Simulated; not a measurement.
# Preparing YOF (P4/nmm) as a host crystal

Aim: the runs on the perfect crystal YOF (P4/nmm) that a defect calculation needs first.

Program: an electronic-structure code. Level of theory: plane-wave PAW DFT, PBEsol; relaxation of the host's cell and atoms; PAW set soft_1, in the first sound run; inputs show where later runs differ. Results are calculated unless marked as measured.

**1. Starting point**

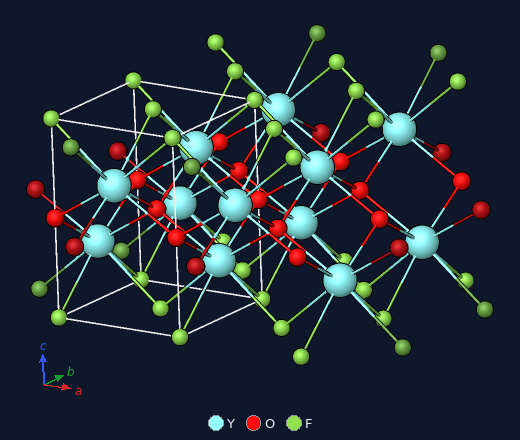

The cell as given, slightly off an axis (yttrium teal, oxygen red, fluorine green). 2×2×1 cells are drawn. Some periodic images of atoms are drawn too.

**2. Host cell relaxation**

Cell and atoms are relaxed together, until forces and stress fall under their thresholds.

Input file cell/input.yaml:

```yaml
crystal:
  lattice:
    - [3.832269, 0.0, 0.0]
    - [0.0, 3.832269, 0.0]
    - [0.0, 0.0, 5.4466588]
  atoms:
    - { symbol: "Y", position: [0.5, 0.0, 0.71147552] }
    - { symbol: "Y", position: [0.0, 0.5, 0.28852448] }
    - { symbol: O, position: [0.0, 0.0, 0.5] }
    - { symbol: O, position: [0.5, 0.5, 0.5] }
    - { symbol: F, position: [0.5, 0.5, 0.0] }
    - { symbol: F, position: [0.0, 0.0, 0.0] }
basis:
  ecutwfc: 420
  xc_grid: 2
hamiltonian:
  xc: pbesol
  pseudopotentials: { kind: paw, paw: { folder: soft_1 }, xc_functional: pbe }
kpoints:
  mp_grid: { grid: [7, 7, 5] }
scf:
  occupations: { method: fixed }
  max_iter: 100
relax:
  f_tol: 0.005
  max_steps: 60
  cell: {}
output:
  forces: true
  stress: true
checkpoint:
  write: "../cell.run"
  compress: false
  write_wavefunctions: false
  write_every: 100000
```

The run is started by

```console
$ dft run input.yaml --threads 8 --pin off --max-ram 15073MiB --backend cpu --events-out ev --progress --plain --runs-dir out
```

Numbers of over 12 decimals in the logs are rounded to 6 here.

Log:

```text
[... repeated set-up lines and file paths are left out, and long positions are rounded to six places ...]
Engine: dft, aarch64-unknown-linux-gnu
Pseudopotentials: kind: paw
Pseudopotential: Y, paw, valence charge 11, recommended cutoff 420 eV (normal), soft_1/Y.paw
Pseudopotential: O, paw, valence charge 6, recommended cutoff 420 eV (normal), soft_1/O.paw
Pseudopotential: F, paw, valence charge 7, recommended cutoff 420 eV (normal), soft_1/F.paw
Functional definition: PBEsol
  exchange = pbesol_x
  correlation = pbesol_c
Crystal: 6 atoms, lattice volume = 79.991 Å³
Basis set: ecut = 420 eV, 1539 PW (Γ), exchange–correlation on 54×54×80 points (8 copies of the dense FFT grid, shifted against one another)
Bands: 30, of which v1, the nominal top of the filled ones, is band 24 counted from 1 (23 counted from 0)
Symmetry: 16 space group operations
Space group: P4/nmm (ITA 129), of the structure as read, at distance tolerance 4.3e-5 Å
k-points: 30 of 245
Non-local potential: Y, projectors of the file, l = 0: 3, l = 1: 2, l = 2: 2, l = 3: 1
Non-local potential: O, projectors of the file, l = 0: 2, l = 1: 2, l = 2: 1
Non-local potential: F, projectors of the file, l = 0: 2, l = 1: 2, l = 2: 1
PAW form: soft (Blöchl's): semilocal exchange-correlation on the pseudo side does not see the compensation charge
PAW frozen core: Y, regenerated for the run's functional, and the local potential with it (the file was generated under x = pbe(κ = 0.804, μ = 0.219515), c = pbe(β = 0.066725))
PAW frozen core: O, regenerated for the run's functional, and the local potential with it (the file was generated under x = pbe(κ = 0.804, μ = 0.219515), c = pbe(β = 0.066725))
PAW frozen core: F, regenerated for the run's functional, and the local potential with it (the file was generated under x = pbe(κ = 0.804, μ = 0.219515), c = pbe(β = 0.066725))
PAW one-centre angular grid: Y, 590 points (default); XC on 64 Gauss nodes
PAW one-centre angular grid: O, 110 points (default); XC on 64 Gauss nodes
PAW one-centre angular grid: F, 110 points (default); XC on 64 Gauss nodes
Initial density: superposition of atomic densities (chi_scale 0.1, normalization cell, long waves kept (reshape's long-wave potential 0.13 eV rms))
Initial wavefunctions: pseudopotential atomic-orbital guess
Functional: x = pbesol(κ = 0.804, μ = 0.123457), c = pbesol(β = 0.046)
SCF iter   1: F=—  HF=-10336.383885 eV  |F-HF|=—  |Δ(HF+E_count)|=         —  Δρ=2.29e-1  dr2=5.23e1  ethr=3.10e-3  ⟨swp⟩=4.7  Hψ=3361  notcnv=0  defer=97
preconditioner: auto → Resta (q_TF=auto, 2.506 Å⁻¹)  ε∞=4.1  [insulator: Δε(μ)=0.616 eV  Ē_g=15.737 eV  n_scr=20 (ndim 8)  ℏωp=27.5 eV  f_vac=0.000  ε∞_Penn≈4.1]
SCF iter   2: F=—  HF=-10327.852635 eV  |F-HF|=—  |Δ(HF+E_count)|=    8.53e0  Δρ=1.23e-1  dr2=6.88e0  ethr=3.10e-3  ⟨swp⟩=4.0  Hψ=2582  notcnv=0  defer=79
SCF iter   3: F=—  HF=-10326.196683 eV  |F-HF|=—  |Δ(HF+E_count)|=    1.66e0  Δρ=3.48e-2  dr2=1.49e0  ethr=3.10e-3  ⟨swp⟩=2.0  Hψ=1873  notcnv=0  defer=47
automatic band count: iteration 3 solves 29 bands in place of 30: the levels show a gap, and the empty bands left out lie too high to hold charge; the band table lists the bands solved (type scf.n_extra_bands for more)
SCF iter   4: F=—  HF=-10325.726878 eV  |F-HF|=—  |Δ(HF+E_count)|=   4.70e-1  Δρ=1.61e-2  dr2=3.15e-1  ethr=3.10e-3  ⟨swp⟩=2.7  Hψ=1820  notcnv=0  defer=73
SCF iter   5: F=—  HF=-10325.635797 eV  |F-HF|=—  |Δ(HF+E_count)|=   9.11e-2  Δρ=4.48e-3  dr2=1.57e-2  ethr=6.56e-4  ⟨swp⟩=3.0  Hψ=1328  notcnv=0  defer=56
automatic band count: iteration 5 solves 28 bands in place of 29: the levels show a gap, and the empty bands left out lie too high to hold charge; the band table lists the bands solved (type scf.n_extra_bands for more)
SCF iter   6: F=—  HF=-10325.636799 eV  |F-HF|=—  |Δ(HF+E_count)|=   1.00e-3  Δρ=3.55e-3  dr2=9.08e-3  ethr=3.27e-5  ⟨swp⟩=2.5  Hψ=1581  notcnv=0  defer=59
SCF iter   7: F=—  HF=-10325.635092 eV  |F-HF|=—  |Δ(HF+E_count)|=   1.71e-3  Δρ=3.84e-4  dr2=9.11e-5  ethr=1.89e-5  ⟨swp⟩=2.1  Hψ=1324  notcnv=0  defer=60
SCF iter   8: F=—  HF=-10325.635197 eV  |F-HF|=—  |Δ(HF+E_count)|=   1.05e-4  Δρ=7.98e-5  dr2=4.55e-6  ethr=1.90e-7  ⟨swp⟩=2.5  Hψ=1502  notcnv=0  defer=60
SCF iter   9: F=—  HF=-10325.635203 eV  |F-HF|=—  |Δ(HF+E_count)|=   6.72e-6  Δρ=1.43e-5  dr2=2.01e-7  ethr=9.48e-9  ⟨swp⟩=2.0  Hψ=1342  notcnv=0  defer=60
SCF iter  10: F=-10325.635204 eV  HF=-10325.635204 eV  |F-HF|=7.67e-9  |Δ(HF+E_count)|=   2.51e-7  Δρ=2.29e-6  dr2=4.59e-9  ethr=2.08e-10  ⟨swp⟩=4.0  Hψ=2950  notcnv=0
SCF 1 converged in 10 iterations: F = -10325.635204 eV  dr2 = 4.59e-9
  greatest PAW one-centre occupation: 0.993 electrons in one spin orbital (limit 2), on the Y atom at site 1 (counted from 0), in its partial waves of l = 0
relax step   1: F+E_penalty+E_count = -10325.63520374 eV  Δ(F+E_penalty+E_count) = +0.000e0 eV  max|allowed force component| = 1.579e-1 eV/Å  Δτ_max = 0.0000 Å  P = -2.274 GPa  Ω = 79.991 Å³  (10 SCF iters, dr2 threshold 1.00e-7 eV, accepted)
[... the SCF cycles and remarks between the steps are left out from here to the last step ...]
relax step   2: F+E_penalty+E_count = -10325.64683643 eV  Δ(F+E_penalty+E_count) = -1.163e-2 eV  max|allowed force component| = 6.239e-2 eV/Å  Δτ_max = 0.0017 Å  P = +0.766 GPa  Ω = 78.397 Å³  energy of the carried Pulay correction = +3.650e-3 eV  (6 SCF iters, dr2 threshold 6.00e-7 eV, accepted)
relax step   3: F+E_penalty+E_count = -10325.64689920 eV  Δ(F+E_penalty+E_count) = -6.277e-5 eV  max|allowed force component| = 3.893e-3 eV/Å  Δτ_max = 0.0008 Å  P = -0.018 GPa  Ω = 78.785 Å³  energy of the carried Pulay correction = +2.756e-3 eV  (6 SCF iters, dr2 threshold 6.00e-7 eV, accepted)
relax step   4: F+E_penalty+E_count = -10325.64439014 eV  Δ(F+E_penalty+E_count) = +2.509e-3 eV  max|allowed force component| = 3.922e-3 eV/Å  Δτ_max = 0.0000 Å  P = -0.086 GPa  Ω = 78.785 Å³  stress off target by 8.60e-2 GPa  SCF on the basis re-selected at this cell (its energy is not comparable with the rows above)  (6 SCF iters)
relax step   5: F+E_penalty+E_count = -10325.64450965 eV  Δ(F+E_penalty+E_count) = -1.195e-4 eV  max|allowed force component| = 1.085e-3 eV/Å  Δτ_max = 0.0001 Å  P = -0.001 GPa  Ω = 78.738 Å³  energy of the carried Pulay correction = +1.075e-4 eV  (5 SCF iters, dr2 threshold 1.85e-8 eV, accepted)
iter 1 solved again at ethr=1.59e-8 eV; its pass at ethr=3.10e-3 eV (dr2=7.61e-6 eV) is discarded
SCF iter   1: F=—  HF=-10325.644435 eV  |F-HF|=—  |Δ(HF+E_count)|=         —  Δρ=4.29e-6  dr2=9.24e-9  ethr=1.59e-8  ⟨swp⟩=3.3  Hψ=5880  notcnv=0  defer=120
SCF iter   2: F=—  HF=-10325.644438 eV  |F-HF|=—  |Δ(HF+E_count)|=   2.89e-6  Δρ=2.37e-6  dr2=2.42e-9  ethr=1.92e-11  ⟨swp⟩=2.5  Hψ=1552  notcnv=0  defer=59
SCF iter   3: F=—  HF=-10325.644438 eV  |F-HF|=—  |Δ(HF+E_count)|=   2.70e-9  Δρ=1.03e-6  dr2=9.46e-10  ethr=5.03e-12  ⟨swp⟩=2.0  Hψ=1234  notcnv=0  defer=58
SCF iter   4: F=—  HF=-10325.644438 eV  |F-HF|=—  |Δ(HF+E_count)|=  7.02e-10  Δρ=3.83e-7  dr2=9.56e-11  ethr=1.97e-12  ⟨swp⟩=2.0  Hψ=1259  notcnv=0  defer=58
SCF iter   5: F=-10325.644438 eV  HF=-10325.644438 eV  |F-HF|=2.18e-11  |Δ(HF+E_count)|=  1.13e-10  Δρ=1.88e-7  dr2=1.92e-11  ethr=1.00e-12  ⟨swp⟩=4.0  Hψ=2820  notcnv=0
SCF 6 converged in 5 iterations: F = -10325.644438 eV  dr2 = 1.92e-11
relax step   6: F+E_penalty+E_count = -10325.64443813 eV  Δ(F+E_penalty+E_count) = +7.151e-5 eV  max|allowed force component| = 1.036e-3 eV/Å  Δτ_max = 0.0000 Å  P = -0.002 GPa  Ω = 78.738 Å³  stress off target by 5.65e-3 GPa  SCF on the basis re-selected at this cell (its energy is not comparable with the rows above)  (5 SCF iters)
basis re-selected at this cell: Δ(F+E_penalty+E_count) = +7.151e-5 eV, ΔP = -0.001 GPa vs the last step (what re-selecting the basis moved, of the pressure what is left beyond the Pulay correction that the steps carried, after the strain that the cell walked [...]
SCF converged after 5 iterations
Free energy (F): -10325.644438 eV
Harris-Foulkes:  -10325.644438 eV  (|F-HF|=2.18e-11)
Internal energy: -10325.644438 eV  (E = F + TS)
E sigma→0 (E₀):  -10325.644438 eV
Fermi energy:    8.366088 eV
--- Per-component energies (eV) ---
  E_band       = -209.236713
  E_kinetic    = 1370.599335
  E_local      = -2738.109283  (includes V_loc(G=0)·N_el)
  E_nonlocal   = 334.471377
  E_hartree    = 963.925136
  E_xc         = -653.222474
  E_vxc        = -794.513873  (∫ρ·V_xc dr)
  E_paw        = -6236.840624  (= ΣΔE_a)
  E_vpaw       = -309.537490  (= ΣTr[D̂ρ^β])
  E_aug_tail   = 0.002972  (compensation charges beyond the density's cutoff)
  E_ewald      = -3366.923884
  E_core_change = 0.453008  (= ΣΔE_core)
  E_smearing   = -0.000000  (= −TS)
  E_closure    = 0.000000  (closes the sum)
  Σ components = -10325.644438   (vs F -10325.644438, Δ=0.00e0)
--- Forces (eV/Å), atoms counted from 1 ---
  atom   1  Y      0.00000000     0.00000000    -0.00103554
  atom   2  Y     -0.00000000     0.00000000     0.00103554
  atom   3  O     -0.00000000     0.00000000     0.00000000
  atom   4  O      0.00000000    -0.00000000    -0.00000000
  atom   5  F      0.00000000    -0.00000000    -0.00000000
  atom   6  F     -0.00000000     0.00000000     0.00000000
  max |Σ_I F_I| component: 2.43e-17 eV/Å
--- Stress (GPa, compression-positive) ---
       -0.005652      -0.000000       0.000000
       -0.000000      -0.005652       0.000000
        0.000000       0.000000       0.005654
  P = ⅓ Tr σ = -0.0019 GPa (-0.019 kbar)
--- Relaxed structure (4 steps of the walk, 4 accepted, 2 SCFs on fresh bases) ---
  F+E_penalty+E_count = -10325.64443813 eV   max|allowed force component| = 1.036e-3 eV/Å   (the final SCF, on the basis selected at the relaxed cell)
  cell:  # Å, volume = 78.7379 Å³
    - [3.810912, 0, 0]
    - [0, 3.810912, 0]
    - [0, 0, 5.421578]
  atoms:
    - { symbol: Y, position: [0.500000, 0, 0.711339] }
    - { symbol: Y, position: [0, 0.500000, 0.288661] }
    - { symbol: O, position: [0, 0, 0.500000] }
    - { symbol: O, position: [0.500000, 0.500000, 0.500000] }
    - { symbol: F, position: [0.500000, 0.500000, 0] }
    - { symbol: F, position: [0, 0, 0] }
```

Run time: 3.8 s. Hardware: 8 threads of Arm Neoverse V1, shared host; peak memory 0.38 GiB.

The steps of the relaxation:

```
step  energy less that of the first step (eV)  largest force component (eV/Å)  pressure (GPa)  volume (Å³)
   1                                   0.0000                          0.1579           -2.27        79.99
   2                                  -0.0116                          0.0624            0.77        78.40
   3                                  -0.0117                          0.0039           -0.02        78.78
   4                                  -0.0092                          0.0039           -0.09        78.78
   5                                  -0.0093                          0.0011            0.00        78.74
  6*                                  -0.0092                          0.0010            0.00        78.74
```

Relaxation steps marked * repeat the geometry before them on a plane-wave basis chosen anew for their cell, so energy and pressure can jump there. The log counts 2 steps on a newly chosen plane-wave basis, not all of them marked here; energy and pressure can jump at such steps.

Forces are held to the 16 operations that the run works with; a distortion that breaks them can't arise in this run.

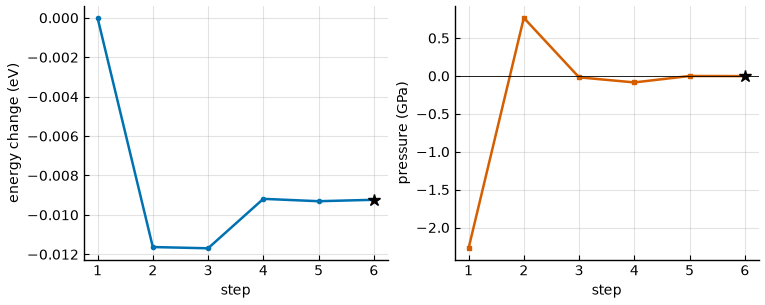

Energy and pressure along the relaxation. Stars mark steps on a basis chosen anew.

```
conventional cell, symmetrised  before  after  change
                         a (Å)   3.832  3.811  -0.6 %
                         b (Å)   3.832  3.811  -0.6 %
                         c (Å)   5.447  5.422  -0.5 %
              volume (Å³/atom)   13.33  13.12  -1.6 %
```

Final coordinates:

```xyz
6
Lattice="3.8109 0.0000 0.0000 0.0000 3.8109 0.0000 0.0000 0.0000 5.4216" Properties=species:S:1:pos:R:3 pbc="T T T"
Y     1.9055    0.0000    3.8566
Y     0.0000    1.9055    1.5650
O     0.0000    0.0000    2.7108
O     1.9055    1.9055    2.7108
F     1.9055    1.9055    0.0000
F     0.0000    0.0000    0.0000
```

This step gave:

| Quantity | Value |
| --- | --- |
| pressure | -0.001883 GPa |

The relaxation ends with a largest force component of 0.0010 eV/Å and a pressure of 0.00 GPa.

**3. Dielectric tensors of the host**

The response to a uniform electric field gives the electronic dielectric tensor.

This step: plane-wave PAW DFPT, PBEsol; dielectric tensors, Born charges and zone-centre modes of the host; PAW set soft_1.

Input file eps/input.yaml:

```yaml
crystal:
  lattice:
    - [3.8109124793, 0.0, 0.0]
    - [0.0, 3.8109124793, 0.0]
    - [0.0, 0.0, 5.4215783913]
  atoms:
    - { symbol: "Y", position: [0.5, 0.0, 0.7113391483] }
    - { symbol: "Y", position: [0.0, 0.5, 0.2886608517] }
    - { symbol: O, position: [0.0, 0.0, 0.5] }
    - { symbol: O, position: [0.5, 0.5, 0.5] }
    - { symbol: F, position: [0.5, 0.5, 0.0] }
    - { symbol: F, position: [0.0, 0.0, 0.0] }
basis:
  ecutwfc: 420
hamiltonian:
  xc: pbesol
  pseudopotentials: { kind: paw, paw: { folder: soft_1 }, xc_functional: pbe }
kpoints:
  mp_grid: { grid: [6, 6, 5] }
scf:
  occupations: { method: fixed }
  max_iter: 100
phonons:
  method: dfpt
  dielectric: true
  rigid_motions: translations
```

Log:

```text
[...]
Crystal: 6 atoms, lattice volume = 78.738 Å³
Basis set: ecut = 420 eV, 1523 PW (Γ), exchange–correlation on 60×60×80 points (8 copies of the dense FFT grid, shifted against one another)
Bands: 30, of which v1, the nominal top of the filled ones, is band 24 counted from 1 (23 counted from 0)
Symmetry: 16 space group operations
k-points: 64 of 180 (irreducible under 2 space group operations, time reversal used)
[...]
SCF iter   1: F=—  HF=-10336.427903 eV  |F-HF|=—  |Δ(HF+E_count)|=         —  Δρ=2.30e-1  dr2=5.17e1  ethr=3.10e-3  ⟨swp⟩=4.7  Hψ=7242  notcnv=0  defer=211
[...]
SCF iter  12: F=-10325.644341 eV  HF=-10325.644341 eV  |F-HF|=3.09e-11  |Δ(HF+E_count)|=  5.53e-10  Δρ=1.09e-7  dr2=1.26e-11  ethr=1.00e-12  ⟨swp⟩=13.3  Hψ=12275  notcnv=0
SCF 1 converged in 12 iterations: F = -10325.644341 eV  dr2 = 1.26e-11
[...]
NSCF: frozen V_eff on 4 k-points
DFPT response loops at Γ: preconditioner auto → none (the input reference at scf.mixing.eps_inf says where Resta's filter doesn't serve); β = 0.50; Broyden in place of MSR1
SCF converged after 12 iterations
Free energy (F): -10325.644341 eV
[...]
Internal energy: -10325.644341 eV  (E = F + TS)
E sigma→0 (E₀):  -10325.644341 eV
Fermi energy:    8.340417 eV
[...]
--- Band table (eV; the first three rows and the last of 64) ---
[...]
[... further k-points left out ...]
--- Phonons (Γ-DFPT): 6 representative perturbations + reference, on 64 of 180 k-points (Σ response iterations 21) ---
  k mesh reduced under 2 symmetry operations, with k and −k counted as one. Each operation leaves every solved perturbation unchanged. A smaller set is not considered because the run solves the response to a homogeneous field
  ASR residual: 1.182e-5 → 0.000e0 eV/Å²; symmetrization residual: 5.210e-6 eV/Å²
  ASR residual per site (eV/Å²): 1.04e-5 1.04e-5 5.12e-6 5.12e-6 1.18e-5 1.18e-5
  Γ frequencies (cm⁻¹): 0.00 0.00 0.00 131.12 131.12 158.35 158.35 160.55 261.00 288.14 300.32 300.32 361.39 361.39 418.78 533.91 533.91 540.54
  ε∞ (high-frequency dielectric tensor):
        3.614636    -0.000000     0.000000
        0.000000     3.614636     0.000000
        0.000000     0.000000     3.131616
  ε⁰ (static dielectric tensor: ions relaxed, cell fixed):
       17.242334    -0.000000    -0.000000
       -0.000000    17.242334     0.000000
       -0.000000     0.000000     9.831279
  ε⁰ − ε∞ (ionic part):
       13.627698    -0.000000    -0.000000
       -0.000000    13.627698     0.000000
       -0.000000     0.000000     6.699663
  softest optical mode at Γ: 131.12 cm⁻¹; the repairs (sum rule, projections) moved no ω² at Γ by more than (1.33 cm⁻¹)²
  Born effective charges Z* (e; rows j = field, columns β = displacement):
    site 0:
         3.90863    0.00000   -0.00000
        -0.00000    3.90863    0.00000
         0.00000    0.00000    3.27542
    site 1:
         3.90863    0.00000    0.00000
        -0.00000    3.90863   -0.00000
         0.00000   -0.00000    3.27542
    site 2:
        -2.65221   -0.00000    0.00000
         0.00000   -2.65221    0.00000
         0.00000    0.00000   -1.63405
    site 3:
        -2.65221   -0.00000    0.00000
         0.00000   -2.65221    0.00000
        -0.00000   -0.00000   -1.63405
    site 4:
        -1.25641    0.00000    0.00000
         0.00000   -1.25641    0.00000
         0.00000    0.00000   -1.64137
    site 5:
        -1.25641    0.00000    0.00000
         0.00000   -1.25641    0.00000
         0.00000    0.00000   -1.64137
  Z* charge neutrality: 2.252e-5 e pre-enforcement
  k-mesh period / interband length: 22.9 Å / 1.11 Å = 20.60 at k = (0.0000, 0.0000, 0.0000), direct gap 5.289 eV — 14 or more, which is no proof of convergence
  optical modes at Γ without the LO–TO term, one row a degenerate level:
      ω (cm⁻¹)  modes    IR ((D/Å)²/amu)
        131.12      2            10.2048
        158.35      2             0.0000
        160.55      1             0.0000
        261.00      1            15.9478
        288.14      1             0.0000
        300.32      2             0.0000
        361.39      2            53.8946
        418.78      1             0.0000
        533.91      2             0.0000
        540.54      1             3.8641
  optical modes at Γ + LO–TO along q̂ = [1.0000, 0.0000, 0.0000]:
      ω (cm⁻¹)  modes    IR ((D/Å)²/amu)
        131.12      1             5.1024
        158.35      2             0.0000
        160.55      1             0.0000
[...]
optical modes at Γ + LO–TO along q̂ = [0.0000, 1.0000, 0.0000]:
      ω (cm⁻¹)  modes    IR ((D/Å)²/amu)
[...]
540.54      1             3.8641
        598.38      1            31.5288
  optical modes at Γ + LO–TO along q̂ = [0.0000, 0.0000, 1.0000]:
      ω (cm⁻¹)  modes    IR ((D/Å)²/amu)
        131.12      2            10.2048
        158.35      2             0.0000
        160.55      1             0.0000
        288.14      1             0.0000
        300.32      2             0.0000
        361.39      2            53.8946
        418.78      1             8.0057
        418.78      1             0.0000
        533.91      2             0.0000
        596.91      1            11.8062
```

Run time: 26 s. Hardware: 8 threads; peak memory 0.85 GiB; 3.1 min of CPU time.

The column dr2 measures how far the density is from self-consistency, as an energy; F and HF (Harris–Foulkes) agree once it is small.

Electronic dielectric tensor:

```
3.61 0.00 0.00
0.00 3.61 0.00
0.00 0.00 3.13
```

Static dielectric tensor:

```
17.24  0.00  0.00
 0.00 17.24  0.00
 0.00  0.00  9.83
```

The principal values of the electronic dielectric tensor are 3.13, 3.61 and 3.61. The principal values of the static dielectric tensor are 9.83, 17.24 and 17.24.

(Part 1 of 2 ends here.)

[Logs are printed without paths, hosts, clocks, repeated set-up lines and the standing remarks that a program may print on its own settings, such as how far it seeks lower states.]

[Hosts, paths, dates, database ids (printed as entryN), source tags and the programs' standing remarks are cut or masked in the printed files.]

[Runs of the host that timed out are not shown.]

[For some hosts the program warned that the k-mesh of the response run may be too coarse for force constants and the static dielectric constant; such warnings are not always shown.]
